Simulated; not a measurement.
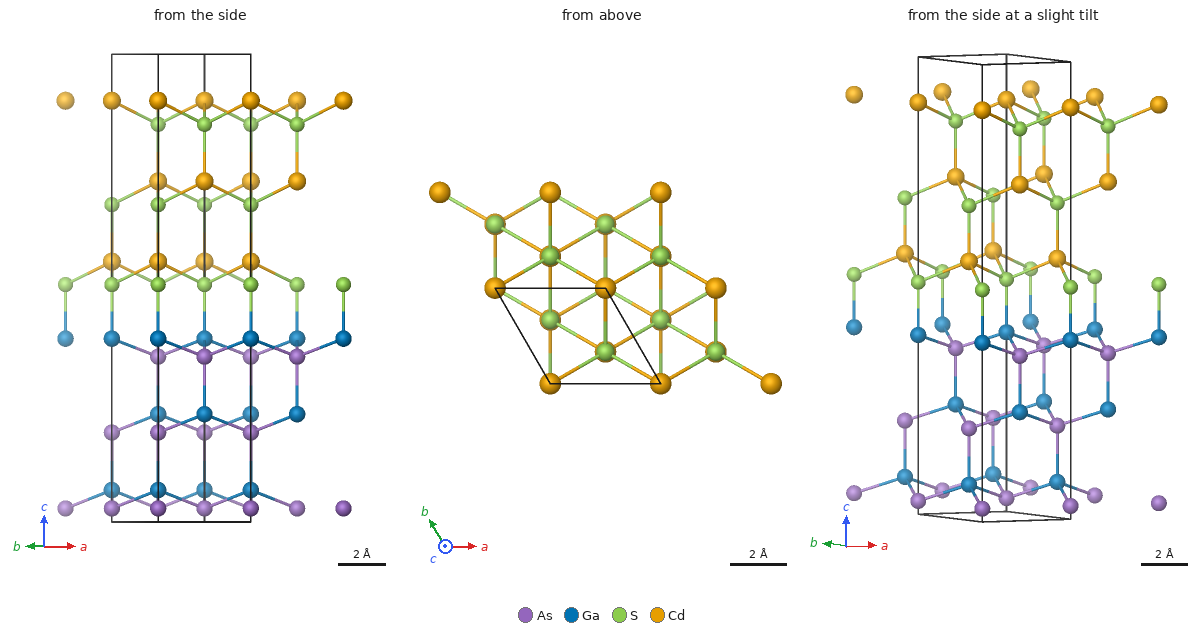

A ball-and-stick picture of a periodic stack of two materials, seen from the side, from above and from the side at a slight tilt; the box is the simulation cell in a reduced setting, and 2×2 cells are drawn in the plane (a layer on the cell's face shows at both ends).

Q: Describe the two parts of the stack.

A: GaAs (1 1 1) (F-43m, 6 atoms) and CdS (1 1 1) (F-43m, 6 atoms).

Q: Give the in-plane cell and the period of the stack.

A: The in-plane vectors are 4.00 and 4.00 Å long, those of GaAs, to which CdS is strained; the stack repeats after 20.2 Å.

The atoms and the stacking vector were relaxed with DFT PBEsol, scalar-relativistic, plane waves, PAW, the in-plane cell held. The two parents, named as they started, are listed structures, not always the stable forms, and thin layers can change their stacking on relaxation.

The PBEsol cell relaxation behind this (12 atoms in its input) took 9.7 min on one thread (processor not recorded). The program was a development build.
